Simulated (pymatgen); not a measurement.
# Replacing Cs by Li in CsBi₂: what the powder lines tell

CsBi₂ (space group Fd3̄m, No. 227); a = 9.759 Å (computed by DFT). Kinematic patterns for X-rays of 0.7749 Å, with 10 %, 20 % and 50 % of the Cs atoms replaced at random by Li. Each pattern is scaled to its strongest line.

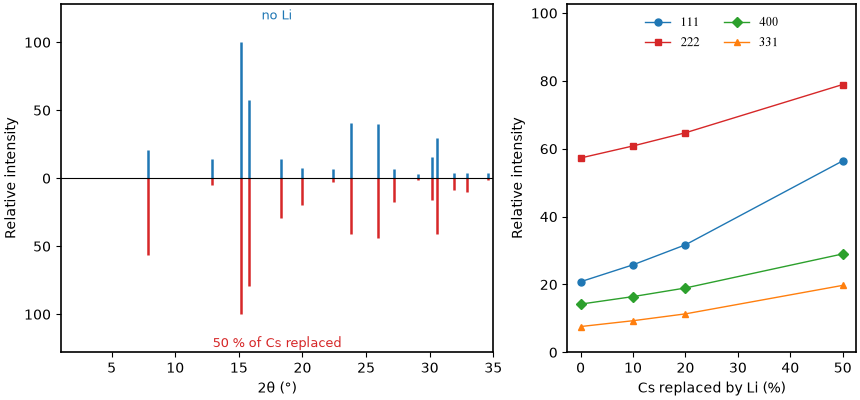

(111) at 7.89° changes most, from 21 % of the strongest line to 56 %. Li has 3 electrons, Cs 55, so the site scatters X-rays less strongly, and lines in which it adds to or cancels the other atoms grow or fade. The cell was kept fixed, so the lines stay where they are; in a real solid solution the lattice constants would change too and shift them. Whether CsBi₂ takes this structure at room conditions isn't tested here.

Run times and hardware (pymatgen, X-ray powder pattern, CsBi2): 3 runs, 1.5 s each, on 1 thread of Arm Neoverse V1, shared host.
